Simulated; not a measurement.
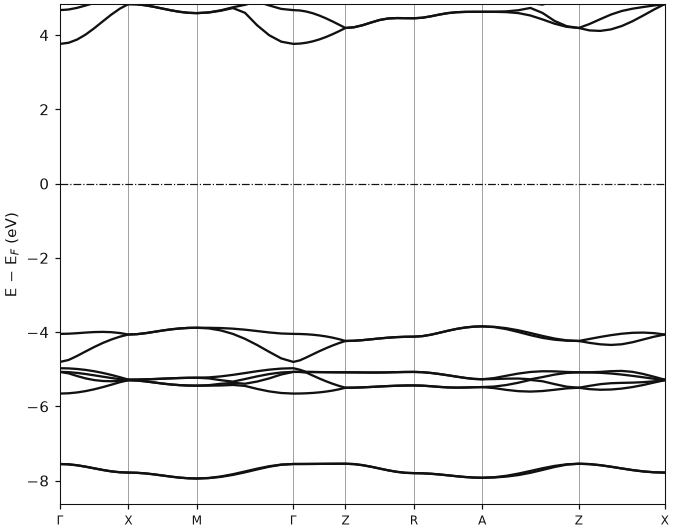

Band structure. Energies are counted from the Fermi level. The path runs straight from each named point to the next.

System: N, space group P4_2/mnm, 4 atoms in the cell.

Method: DFT, r2SCAN, all-electron LAPW, scalar-relativistic, no spin polarisation, 7×7×5 k mesh, Fermi-Dirac smearing of 0.03 eV.

Metal, semiconductor or insulator, and what is the gap?

An insulator. The gap along this path is 7.61 eV and indirect, from the valence-band top at A to the conduction-band bottom at Γ; the smallest direct gap is 7.81 eV, at Γ.

How many bands meet at the valence-band top?

Two bands meet at the valence-band top at A: it is doubly degenerate (spin aside).

The atoms aren't at rest in this cell (largest force 1.9 eV/Å), so the relaxed material can differ.

Time and hardware: the run behind this (4 atoms in its input) took 2.5 min on one thread (processor not recorded). The program was a development build.
